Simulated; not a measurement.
# Relaxation around K on the Zn site in KZnF₃

K on the Zn site in KZnF₃, a crystal with space group Pm3̄m: neutral, in a supercell of 40 atoms whose total spin moment was set to 1 μB. The atoms were relaxed with PBEsol.

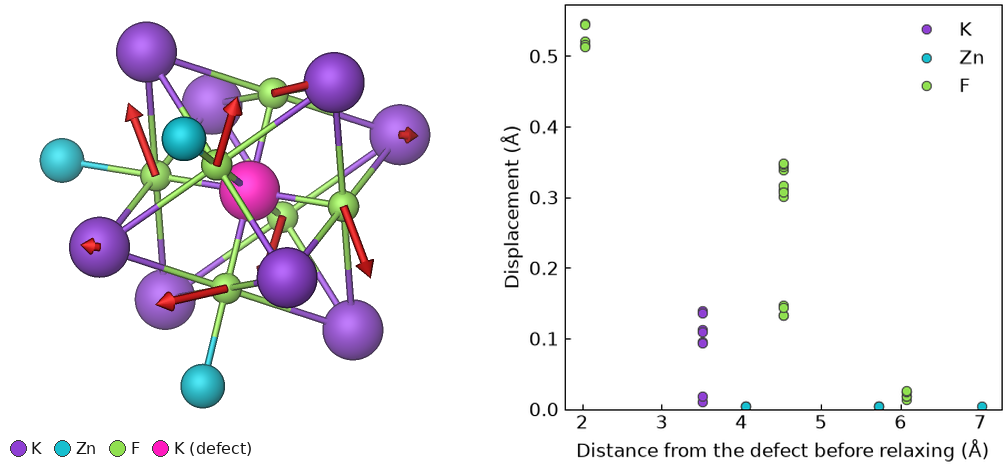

Left: the surroundings of the defect before relaxing, with arrows 3 times as long as the displacements. Right: how far each other atom moves.

The nearest neighbours of the K atom are six F. Their distance from it grows from 2.03 to 2.33 Å on average. Most of their motion is sideways. The largest displacement of another atom is 0.55 Å; beyond 4.1 Å, half the shortest distance between a defect and its periodic image, no atom moves by more than 0.35 Å.

Cost of the run (relaxation of atoms, PBEsol, spin-polarised, K9Zn7F24, 40 atoms, k-mesh 1×1×1, cutoff 420 eV): 5.3 min of wall time on 2 threads of Arm Neoverse N1, shared host.
